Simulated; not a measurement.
## The vacancy V_O (site 2) in ZrO2 (P2_1/c) at charge +2

Aim: the structure, spin and electronic states of V_O (site 2) in ZrO2 (P2_1/c) with charge +2. The model is a cell of 96 host atoms with 1 O taken out.

Method: plane-wave PAW DFT, r2SCAN and PBEsol; relaxation and single points of a defect supercell at fixed charge in a uniform background.

## 1. The starting structure

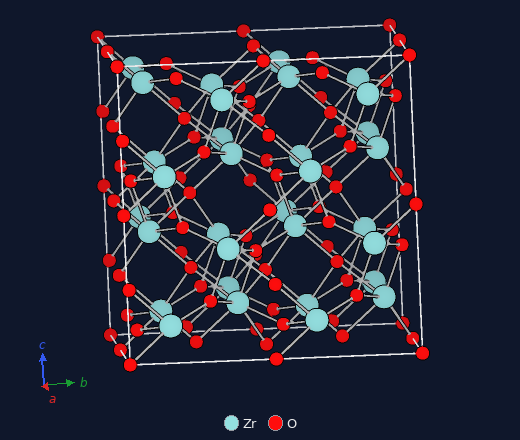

Start, viewed slightly off an axis; zirconium light teal, oxygen red. Bonds to atoms that aren't drawn are left out. Some periodic images of atoms are drawn too.

The cell holds 95 atoms: 32 Zr and 63 O. Its edges and angles: a = 10.304 Å, b = 10.454 Å, c = 10.658 Å, α = 90.0°, β = 99.4°, γ = 90.0°. It derives from ZrO2 (space group P2_1/c). Nearest the centre at fractional (0.725, 0.371, 0.489): Zr51 at 2.15 Å, Zr49 at 2.17 Å, Zr61 at 2.26 Å, Zr87 at 2.27 Å, O71 at 2.55 Å, O66 at 2.59 Å, O67 at 2.67 Å, O56 at 2.67 Å. The cell carries charge +2.

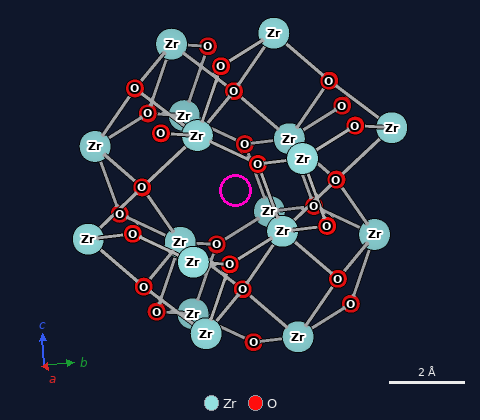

The atoms within 5 Å of the centre. A ring marks the centre wherever it is empty.

Known beforehand: the electronic dielectric constant, principal values (4.99, 5.46, 5.48), and the static one, principal values (17.55, 22.75, 24.92), computed on the host (DFPT, PBEsol, on the r2SCAN cell), and a cell off the functional's own equilibrium shifts the ionic part.

The cell's shortest repeat is 10.3 Å.

## 2. Geometry, r2SCAN

Each atom starts 0.05 Å or so off its site in a random direction. Forces are taken at one point at (¼, ¼, ¼). The cell holds 2 electrons fewer than the neutral one, with a uniform background that keeps it neutral on the whole.

Input file qp2.relax/input.yaml:

```yaml
crystal:
  lattice:
    - [10.30448712, 0.0, 0.00352834]
    - [0.0, 10.45403705, 0.0]
    - [-1.74354127, 0.0, 10.51483505]
  atoms:
    - { symbol: Zr, position: [0.36192815, 0.47894413, 0.39512011] }
    - { symbol: Zr, position: [0.36192815, 0.27105587, 0.14512011] }
    - { symbol: Zr, position: [0.13807185, 0.22894413, 0.35487989] }
[... 1 atom line left out ...]
    - { symbol: O, position: [0.0346024, 0.08315554, 0.42201239] }
[... 4 atom lines left out ...]
    - { symbol: O, position: [0.22480158, 0.37131398, 0.48895345] }
    - { symbol: O, position: [0.4653976, 0.33315554, 0.32798761] }
    - { symbol: O, position: [0.4653976, 0.41684446, 0.07798761] }
[... 1 atom line left out ...]
    - { symbol: Zr, position: [0.36192815, 0.27105587, 0.64512011] }
[... 3 atom lines left out ...]
    - { symbol: O, position: [0.0346024, 0.16684446, 0.67201239] }
    - { symbol: O, position: [0.27519842, 0.12868602, 0.51104655] }
[... 3 atom lines left out ...]
    - { symbol: O, position: [0.4653976, 0.33315554, 0.82798761] }
    - { symbol: O, position: [0.4653976, 0.41684446, 0.57798761] }
[... 4 atom lines left out ...]
    - { symbol: O, position: [0.0346024, 0.58315554, 0.42201239] }
[... 10 atom lines left out ...]
    - { symbol: Zr, position: [0.13807185, 0.52105587, 0.60487989] }
[... 1 atom line left out ...]
    - { symbol: O, position: [0.0346024, 0.66684446, 0.67201239] }
[... 6 atom lines left out ...]
    - { symbol: Zr, position: [0.86192815, 0.47894413, 0.39512011] }
    - { symbol: Zr, position: [0.86192815, 0.27105587, 0.14512011] }
    - { symbol: Zr, position: [0.63807185, 0.22894413, 0.35487989] }
[... 1 atom line left out ...]
    - { symbol: O, position: [0.5346024, 0.08315554, 0.42201239] }
    - { symbol: O, position: [0.5346024, 0.16684446, 0.17201239] }
[... 1 atom line left out ...]
    - { symbol: O, position: [0.72480158, 0.37868602, 0.23895345] }
    - { symbol: O, position: [0.77519842, 0.12131398, 0.26104655] }
    - { symbol: O, position: [0.9653976, 0.33315554, 0.32798761] }
[... 1 atom line left out ...]
    - { symbol: Zr, position: [0.86192815, 0.47894413, 0.89512011] }
    - { symbol: Zr, position: [0.86192815, 0.27105587, 0.64512011] }
    - { symbol: Zr, position: [0.63807185, 0.22894413, 0.85487989] }
    - { symbol: Zr, position: [0.63807185, 0.02105587, 0.60487989] }
[... 1 atom line left out ...]
    - { symbol: O, position: [0.5346024, 0.16684446, 0.67201239] }
    - { symbol: O, position: [0.77519842, 0.12868602, 0.51104655] }
    - { symbol: O, position: [0.72480158, 0.37868602, 0.73895345] }
    - { symbol: O, position: [0.77519842, 0.12131398, 0.76104655] }
[... 1 atom line left out ...]
    - { symbol: O, position: [0.9653976, 0.33315554, 0.82798761] }
    - { symbol: O, position: [0.9653976, 0.41684446, 0.57798761] }
    - { symbol: Zr, position: [0.86192815, 0.97894413, 0.39512011] }
[... 1 atom line left out ...]
    - { symbol: Zr, position: [0.63807185, 0.72894413, 0.35487989] }
    - { symbol: Zr, position: [0.63807185, 0.52105587, 0.10487989] }
    - { symbol: O, position: [0.5346024, 0.58315554, 0.42201239] }
    - { symbol: O, position: [0.5346024, 0.66684446, 0.17201239] }
[... 2 atom lines left out ...]
    - { symbol: O, position: [0.77519842, 0.62131398, 0.26104655] }
    - { symbol: O, position: [0.72480158, 0.87131398, 0.48895345] }
[... 3 atom lines left out ...]
    - { symbol: Zr, position: [0.86192815, 0.77105587, 0.64512011] }
[... 1 atom line left out ...]
    - { symbol: Zr, position: [0.63807185, 0.52105587, 0.60487989] }
[... 1 atom line left out ...]
    - { symbol: O, position: [0.5346024, 0.66684446, 0.67201239] }
    - { symbol: O, position: [0.77519842, 0.62868602, 0.51104655] }
[... 1 atom line left out ...]
    - { symbol: O, position: [0.77519842, 0.62131398, 0.76104655] }
[... 2 atom lines left out ...]
    - { symbol: O, position: [0.9653976, 0.91684446, 0.57798761] }
  host:
    repeats: [2, 2, 2]
    atoms:
      - { symbol: Zr, position: [0.7238563, 0.95788826, 0.79024022] }
      - { symbol: Zr, position: [0.7238563, 0.54211174, 0.29024022] }
      # ... 10 more atoms of the perfect host
total_charge: 2
basis:
  ecutwfc: 500
  xc_grid: 2
hamiltonian:
  xc: r2scan
  pseudopotentials: { kind: paw, paw: { folder: soft_1 } }
kpoints:
  mp_grid: { grid: [1, 1, 1], shift: [0.25, 0.25, 0.25] }
scf:
  occupations: { method: fixed }
  max_iter: 100
output:
  forces: true
  charged_corrections:
    epsilon: [[5.41, 0.0, 0.17], [0.0, 5.46, 0.0], [0.17, 0.0, 5.06]]
    static_epsilon: [[24.57, 0.0, 1.56], [0.0, 22.75, 0.0], [1.56, 0.0, 17.9]]
    defect_position: [0.724802, 0.371314, 0.488953]
relax:
  f_tol: 0.02
  max_steps: 80
  random_displacement: { amplitude: 0.05, seed: 2185 }
checkpoint:
  write: "../qp2.relax.run"
  compress: false
  write_wavefunctions: true
  write_every: 100000
```

Run with:

```bash
dft run input.yaml --threads 8 --pin off --max-ram 15073MiB --backend cpu --events-out ev --progress --plain --runs-dir out
```

Numbers of over 12 decimals in the logs are rounded to 6 here.

The program printed:

```text
[... repeated set-up lines and file paths are left out, and long positions are rounded to six places ...]
Engine: dft, aarch64-unknown-linux-gnu
Pseudopotentials: kind: paw
Pseudopotential: Zr, paw, valence charge 12, recommended cutoff 500 eV (meta_gga), soft_1/Zr.paw
Pseudopotential: O, paw, valence charge 6, recommended cutoff 500 eV (meta_gga), soft_1/O.paw
Functional definition: r2SCAN
  parameter k0 = 0.174
  parameter k1 = 0.065
  parameter a1 = 4.9479
  exchange = r2scan_x(k0 = k0, k1 = k1, a1 = a1)
  correlation = r2scan_c
Crystal: 95 atoms, lattice volume = 1132.759 Å³
Basis set: ecut = 500 eV, 28759 PW (Γ), exchange–correlation on 160×160×160 points (8 copies of the dense FFT grid, shifted against one another)
Bands: 475, of which v1, the nominal top of the filled ones, is band 380 counted from 1 (379 counted from 0)
Symmetry: 1 space group operations
k-points: 1
Non-local potential: Zr, projectors of the file, l = 0: 3, l = 1: 2, l = 2: 2, l = 3: 1
Non-local potential: O, projectors of the file, l = 0: 2, l = 1: 2, l = 2: 1
PAW form: soft (Blöchl's): semilocal exchange-correlation on the pseudo side does not see the compensation charge
PAW frozen core: Zr, regenerated for the run's functional (the file was generated under x = pbe(κ = 0.804, μ = 0.219515), c = pbe(β = 0.066725))
PAW frozen core: O, regenerated for the run's functional (the file was generated under x = pbe(κ = 0.804, μ = 0.219515), c = pbe(β = 0.066725))
PAW one-centre angular grid: Zr, 590 points (default); XC on 160 Gauss nodes
PAW one-centre angular grid: O, 302 points (default); XC on 160 Gauss nodes
Initial density: superposition of atomic densities (chi_scale 0.1, normalization cell, long waves kept (reshape's long-wave potential 0.30 eV rms))
Initial wavefunctions: pseudopotential atomic-orbital guess
Functional: x = r2scan, c = r2scan; τ floored in thin density (d = 2e-4 eV/Å³)
SCF iter   1: F=—  HF=-170271.129528 eV  |F-HF|=—  |Δ(HF+E_count)|=         —  Δρ=6.51e-2  dr2=5.07e1  dr2_τ=8.68e0  ethr=3.10e-3  ⟨swp⟩=5.0  Hψ=1296  notcnv=0  defer=93
preconditioner: auto → Resta (q_TF=auto, 2.553 Å⁻¹)  ε∞=3.7  [insulator: Δε(μ)=1.661 eV  Ē_g=17.794 eV  n_scr=316 (ndim 8)  ℏωp=29.1 eV  f_vac=0.000  ε∞_Penn≈3.7]
SCF iter   2: F=—  HF=-170270.167193 eV  |F-HF|=—  |Δ(HF+E_count)|=   9.62e-1  Δρ=3.69e-2  dr2=1.10e1  dr2_τ=1.57e0  ethr=3.10e-3  ⟨swp⟩=3.0  Hψ=765  notcnv=0  defer=92
SCF iter   3: F=—  HF=-170272.697585 eV  |F-HF|=—  |Δ(HF+E_count)|=    2.53e0  Δρ=1.51e-2  dr2=3.26e0  dr2_τ=2.39e-1  ethr=1.44e-3  ⟨swp⟩=3.0  Hψ=578  notcnv=0  defer=93
SCF iter   4: F=—  HF=-170272.616174 eV  |F-HF|=—  |Δ(HF+E_count)|=   8.14e-2  Δρ=3.80e-3  dr2=1.41e-1  dr2_τ=1.41e-2  ethr=4.28e-4  ⟨swp⟩=3.0  Hψ=762  notcnv=0  defer=93
SCF iter   5: F=—  HF=-170272.644769 eV  |F-HF|=—  |Δ(HF+E_count)|=   2.86e-2  Δρ=2.26e-3  dr2=5.35e-2  dr2_τ=5.76e-3  ethr=1.86e-5  ⟨swp⟩=3.0  Hψ=640  notcnv=0  defer=93
SCF iter   6: F=—  HF=-170272.642155 eV  |F-HF|=—  |Δ(HF+E_count)|=   2.61e-3  Δρ=5.04e-4  dr2=2.82e-3  dr2_τ=3.04e-4  ethr=7.04e-6  ⟨swp⟩=2.0  Hψ=634  notcnv=0  defer=93
SCF iter   7: F=—  HF=-170272.640768 eV  |F-HF|=—  |Δ(HF+E_count)|=   1.39e-3  Δρ=2.29e-4  dr2=5.08e-4  dr2_τ=6.63e-5  ethr=3.71e-7  ⟨swp⟩=2.0  Hψ=825  notcnv=0  defer=93
SCF iter   8: F=—  HF=-170272.640803 eV  |F-HF|=—  |Δ(HF+E_count)|=   3.53e-5  Δρ=9.24e-5  dr2=8.37e-5  dr2_τ=1.02e-5  ethr=6.68e-8  ⟨swp⟩=2.0  Hψ=637  notcnv=0  defer=93
SCF iter   9: F=-170272.640809 eV  HF=-170272.640807 eV  |F-HF|=2.45e-6  |Δ(HF+E_count)|=   3.19e-6  Δρ=2.31e-5  dr2=5.63e-6  dr2_τ=6.54e-7  ethr=1.32e-9  ⟨swp⟩=3.0  Hψ=1525  notcnv=0
SCF 1 converged in 9 iterations: F = -170272.640809 eV  dr2 = 5.63e-6
  greatest PAW one-centre occupation: 1.005 electrons in one spin orbital (limit 2), on the Zr atom at site 3 (counted from 0), in its partial waves of l = 0
relax step   1: F+E_penalty+E_count = -170272.64080900 eV  Δ(F+E_penalty+E_count) = +0.000e0 eV  max|allowed force component| = 3.632e0 eV/Å  Δτ_max = 0.0000 Å  (9 SCF iters, dr2 threshold 1.00e-5 eV, accepted)
[... the SCF cycles and remarks between the steps are left out from here to the last step ...]
relax step   2: F+E_penalty+E_count = -170276.83945266 eV  Δ(F+E_penalty+E_count) = -4.199e0 eV  max|allowed force component| = 8.849e-1 eV/Å  Δτ_max = 0.1994 Å  (7 SCF iters, dr2 threshold 1.00e-4 eV, accepted)
relax step   3: F+E_penalty+E_count = -170277.44081362 eV  Δ(F+E_penalty+E_count) = -6.014e-1 eV  max|allowed force component| = 2.004e-1 eV/Å  Δτ_max = 0.2000 Å  (7 SCF iters, dr2 threshold 4.89e-5 eV, accepted)
relax step   4: F+E_penalty+E_count = -170277.47423057 eV  Δ(F+E_penalty+E_count) = -3.342e-2 eV  max|allowed force component| = 4.457e-2 eV/Å  Δτ_max = 0.0425 Å  (6 SCF iters, dr2 threshold 2.51e-6 eV, accepted)
SCF iter   1: F=—  HF=-170277.472527 eV  |F-HF|=—  |Δ(HF+E_count)|=         —  Δρ=5.04e-4  dr2=2.01e-3  dr2_τ=3.97e-2  ethr=2.89e-6  ⟨swp⟩=5.0  Hψ=1032  notcnv=0  defer=93
SCF iter   2: F=—  HF=-170277.477322 eV  |F-HF|=—  |Δ(HF+E_count)|=   4.79e-3  Δρ=2.75e-4  dr2=5.91e-4  dr2_τ=5.36e-5  ethr=2.64e-7  ⟨swp⟩=2.0  Hψ=889  notcnv=0  defer=93
SCF iter   3: F=—  HF=-170277.477295 eV  |F-HF|=—  |Δ(HF+E_count)|=   2.64e-5  Δρ=1.10e-4  dr2=9.42e-5  dr2_τ=1.88e-5  ethr=7.78e-8  ⟨swp⟩=2.0  Hψ=634  notcnv=0  defer=91
SCF iter   4: F=—  HF=-170277.475493 eV  |F-HF|=—  |Δ(HF+E_count)|=   1.80e-3  Δρ=3.87e-5  dr2=8.70e-6  dr2_τ=1.90e-6  ethr=1.24e-8  ⟨swp⟩=2.0  Hψ=636  notcnv=0  defer=91
SCF iter   5: F=—  HF=-170277.475498 eV  |F-HF|=—  |Δ(HF+E_count)|=   4.78e-6  Δρ=1.70e-5  dr2=1.70e-6  dr2_τ=1.85e-7  ethr=1.14e-9  ⟨swp⟩=2.0  Hψ=634  notcnv=0  defer=91
SCF iter   6: F=—  HF=-170277.475499 eV  |F-HF|=—  |Δ(HF+E_count)|=   1.32e-6  Δρ=3.44e-6  dr2=1.00e-7  dr2_τ=1.02e-8  ethr=2.23e-10  ⟨swp⟩=2.0  Hψ=729  notcnv=0  defer=91
SCF iter   7: F=-170277.475499 eV  HF=-170277.475499 eV  |F-HF|=1.67e-8  |Δ(HF+E_count)|=   4.02e-8  Δρ=1.81e-6  dr2=2.90e-8  dr2_τ=3.47e-9  ethr=1.32e-11  ⟨swp⟩=4.0  Hψ=1355  notcnv=0
SCF 5 converged in 7 iterations: F = -170277.475499 eV  dr2 = 2.90e-8
relax step   5: F+E_penalty+E_count = -170277.47549906 eV  Δ(F+E_penalty+E_count) = -1.268e-3 eV  max|allowed force component| = 1.571e-2 eV/Å  Δτ_max = 0.0144 Å  (7 SCF iters, accepted)
NSCF: frozen V_eff on 1 k-points
the band table was solved once a step of the walk had ended and its energy, with any forces and stress, was formed, with the checks that follow a solve (2008 applications of the Hamiltonian). They found nothing against the state; [...]
iter 1 solved again at ethr=3.78e-12 eV; its pass at ethr=3.10e-3 eV (dr2=2.87e-8 eV) is discarded
SCF iter   1: F=—  HF=-170277.475499 eV  |F-HF|=—  |Δ(HF+E_count)|=         —  Δρ=1.80e-6  dr2=2.90e-8  dr2_τ=3.47e-9  ethr=3.78e-12  ⟨swp⟩=3.0  Hψ=1714  notcnv=0
SCF iter   2: F=-170277.475499 eV  HF=-170277.475499 eV  |F-HF|=8.73e-10  |Δ(HF+E_count)|=   2.91e-9  Δρ=5.28e-7  dr2=2.78e-9  dr2_τ=8.82e-10  ethr=3.78e-12  ⟨swp⟩=4.0  Hψ=1110  notcnv=0
SCF 6 converged in 2 iterations: F = -170277.475499 eV  dr2 = 2.78e-9
NSCF: frozen V_eff on 1 k-points
the band table was solved once a step of the walk had ended and its energy, with any forces and stress, was formed, with the checks that follow a solve (1340 applications of the Hamiltonian). They found nothing against the state; [...]
SCF converged after 2 iterations
Free energy (F): -170277.475499 eV
Harris-Foulkes:  -170277.475499 eV  (|F-HF|=8.73e-10)
Internal energy: -170277.475499 eV  (E = F + TS)
E sigma→0 (E₀):  -170277.475499 eV
Fermi energy:    9.852526 eV
--- Per-component energies (eV) ---
  E_band       = -3730.509644
  E_kinetic    = 20832.691773
  E_local      = -40300.426599  (includes V_loc(G=0)·N_el)
  E_nonlocal   = 5540.459032
  E_hartree    = 14122.763721
  E_xc         = -9294.976240
  E_vxc        = -12983.153485  (∫ρ·V_xc dr)
  E_paw        = -105750.378462  (= ΣΔE_a)
  E_vpaw       = -5859.273695  (= ΣTr[D̂ρ^β])
  E_aug_tail   = 0.016747  (compensation charges beyond the density's cutoff)
  E_vtau       = 793.650483  (kinetic-family band-sum trace: ∫τ·v_τ [+ j·A + Jᵃ·Aᵃ] dr)
  E_ewald      = -55420.341443
  E_core_change = -7.284029  (= ΣΔE_core)
  E_smearing   = -0.000000  (= −TS)
  E_closure    = -0.000000  (closes the sum)
  E_deformation_potential = 40.086596  (in the stress; not in F)
  Σ components = -170277.475499   (vs F -170277.475499, Δ=0.00e0)
--- Forces (eV/Å), atoms counted from 1 ---
  atom   1  Zr    -0.00214058    -0.00286017    -0.00512662
  atom   2  Zr    -0.00519613     0.00369122    -0.00850790
  [... 8 atoms left out ...]
  atom  11  O      0.00056856     0.00419504     0.00319607
  [... 37 atoms left out ...]
  atom  49  Zr     0.00278084    -0.00319324     0.00397453
  [... 1 atom left out ...]
  atom  51  Zr     0.00506516    -0.00073566     0.00530331
  [... 4 atoms left out ...]
  atom  56  O      0.00222907     0.00224169    -0.00074195
  [... 4 atoms left out ...]
  atom  61  Zr     0.00494142    -0.00035031     0.00691523
  [... 4 atoms left out ...]
  atom  66  O     -0.00420579     0.01150108     0.00724457
  atom  67  O     -0.00298741    -0.00211670    -0.00000023
  [... 3 atoms left out ...]
  atom  71  O     -0.00301750    -0.00474702    -0.00480445
  [... 15 atoms left out ...]
  atom  87  Zr     0.00133288    -0.00145605    -0.00235158
  [... 2 atoms left out ...]
  atom  90  O     -0.00767499    -0.00431470    -0.00435267
  [... 5 atoms left out ...]
  max |Σ_I F_I| component: 9.43e-4 eV/Å
--- Charged-cell corrections in eV (Makov–Payne, q = +2.000 e, ε = [[24.570, 0.000, 1.560], [0.000, 22.750, 0.000], [1.560, 0.000, 17.900]]) ---
  F (periodic)     = -170277.475499  (uncorrected; the corrections below are reported, never added to it)
  E_corr1          = +0.361692  (monopole, q²α_M/2ε̄L, of the cell on which ε is isotropic)
  F Makov-Payne    = -170277.113807  (F + E_corr1; no measured alignment; for a localised charge, not one spread in a band: unchecked)
  no potential alignment in this run, which stands beside a crystal: run the host's input off dft write-host-input, and read the two finished runs by dft place-levels (neither reads a slab, a wire or a sheet, whose cell leaves a vacuum)
--- Band table (eV) ---
  k-point 0: bands = ["-39.3066", "-39.1125", "-39.0737", "-39.0616", [... 467 left out ...] "17.3139", "17.3370", "17.3855", "17.4194"]
--- Relaxed structure (5 steps of the walk, 5 accepted, 0 SCFs on fresh bases) ---
  F+E_penalty+E_count = -170277.47549906 eV   max|allowed force component| = 1.571e-2 eV/Å
  atoms:
    - { symbol: Zr, position: [0.361998, 0.478189, 0.396163] }
    - { symbol: Zr, position: [0.358921, 0.271702, 0.144172] }
    [... 8 atoms left out ...]
    - { symbol: O, position: [0.468069, 0.332984, 0.327822] }
    [... 37 atoms left out ...]
    - { symbol: Zr, position: [0.875318, 0.487805, 0.387534] }
    [... 1 atom left out ...]
    - { symbol: Zr, position: [0.628699, 0.218718, 0.340012] }
    [... 4 atoms left out ...]
    - { symbol: O, position: [0.724691, 0.377984, 0.253103] }
    [... 4 atoms left out ...]
    - { symbol: Zr, position: [0.872398, 0.263527, 0.658617] }
    [... 4 atoms left out ...]
    - { symbol: O, position: [0.763784, 0.159911, 0.507475] }
    - { symbol: O, position: [0.725495, 0.379349, 0.728464] }
    [... 3 atoms left out ...]
    - { symbol: O, position: [0.940443, 0.416012, 0.568045] }
    [... 15 atoms left out ...]
    - { symbol: Zr, position: [0.630726, 0.531634, 0.611924] }
    [... 2 atoms left out ...]
    - { symbol: O, position: [0.772259, 0.622962, 0.510273] }
    [... 5 atoms left out ...]
```

Elapsed: 2.1 min, on 8 threads of Arm Neoverse V2, shared host; peak memory 4.2 GiB; 16 min of CPU time.

Relaxation path:

```csv
step,energy less that of the first step (eV),largest force component (eV/Å)
1,0.0000,3.6324
2,-4.1986,0.8849
3,-4.8000,0.2004
4,-4.8334,0.0446
5,-4.8347,0.0157
```

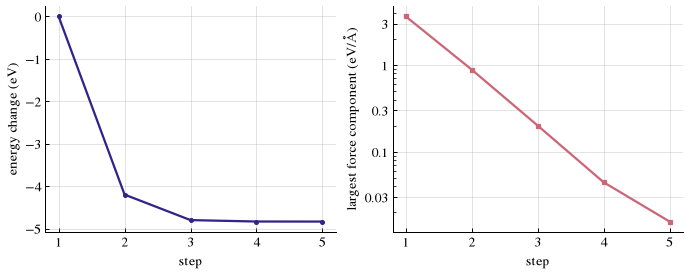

Energy and largest force along the relaxation.

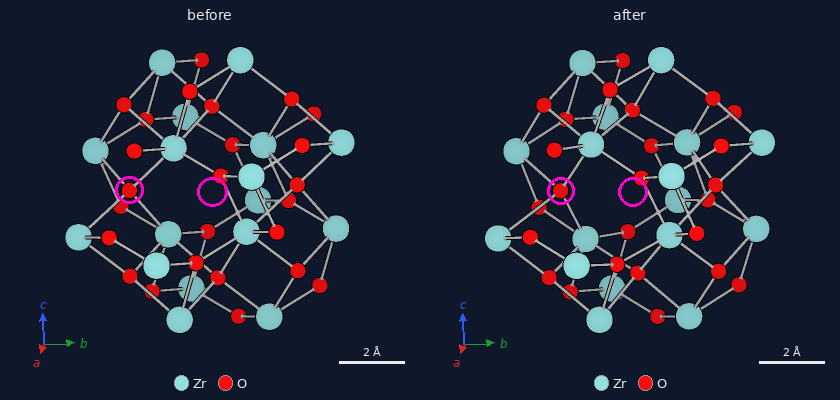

Before and after: the atoms that start within 5 Å of the centre. O66, which moves most, is ringed if it is among them. A ring with no atom in it marks the empty centre.

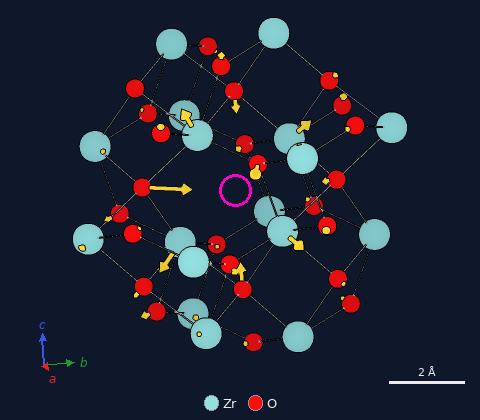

Displacements in the relaxation from the typed sites near the centre, exaggerated, the mean shift taken out; the longest in the cell stands for 0.35 Å. A ring marks the centre wherever it is empty.

The atoms that moved most (Å, from the sites as typed, ahead of the random displacement, the mean shift of all atoms taken out):

```
atom      dx      dy      dz  length
 O66  -0.113   0.328  -0.040   0.349
 O71  -0.242  -0.007  -0.107   0.264
Zr51  -0.073  -0.106  -0.159   0.204
Zr49   0.149   0.094  -0.082   0.194
Zr61   0.083  -0.077   0.140   0.180
Zr87  -0.090   0.112   0.072   0.160
 O56  -0.028  -0.006   0.147   0.149
 O67   0.024   0.008  -0.112   0.115
```

The largest force component ends at 0.0157 eV/Å, within the tolerance of 0.02 eV/Å. The energy fell by 4.83 eV, counted from the randomly displaced start.

Neighbours of the ideal centre at the end:

```csv
atom,distance (Å)
O66,2.249
O71,2.292
Zr51,2.352
Zr49,2.367
Zr87,2.425
Zr61,2.440
O56,2.515
O67,2.553
```

[end of part 1 of 2]

[Logs are printed without paths, hosts, clocks, repeated set-up lines and the standing remarks that a program may print on its own settings, such as how far it seeks lower states.]

[Hosts, paths, dates, database ids (printed as entryN), source tags and the programs' standing remarks are cut or masked in the printed files.]

[A defect's name tells the site on which it was built; relaxed atoms can leave that site.]

[For some hosts the program warned that the k-mesh of the response run may be too coarse for force constants and the static dielectric constant; such warnings are not shown here.]
